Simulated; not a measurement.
# How the atoms sit in CaHBr

CaHBr, tetragonal, space group P4/nmm (No. 129), with a = 3.835 Å and c = 7.863 Å. This is the relaxed structure, by r²SCAN with rVV10 dispersion.

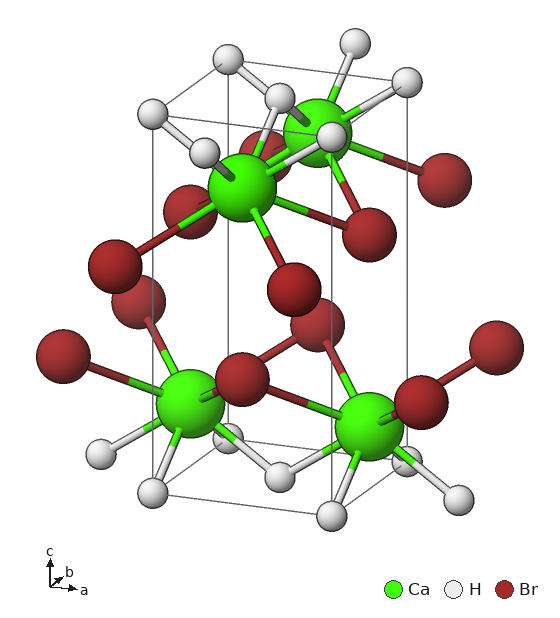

Thin lines mark the conventional cell. Atoms beyond the cell are drawn where they complete the neighbours of those inside.

Each Ca has four Br and four H neighbours, four at 2.31 Å and four at 3.01 Å, at the corners of a distorted square antiprism. Each H is bound to four Ca. Each Br is bound to four Ca. The bonds drawn link the atoms into layers; none run from one layer to the next.

The conventional cell holds 2 formula units in 115.6 Å³, which makes a density of 3.48 g/cm³.

Run time: 32 s on 4 threads of Arm Neoverse V2, shared host (cell relaxation, r2SCAN+rVV10, CaHBr, 6 atoms, k-mesh 6×6×4, cutoff 500 eV).
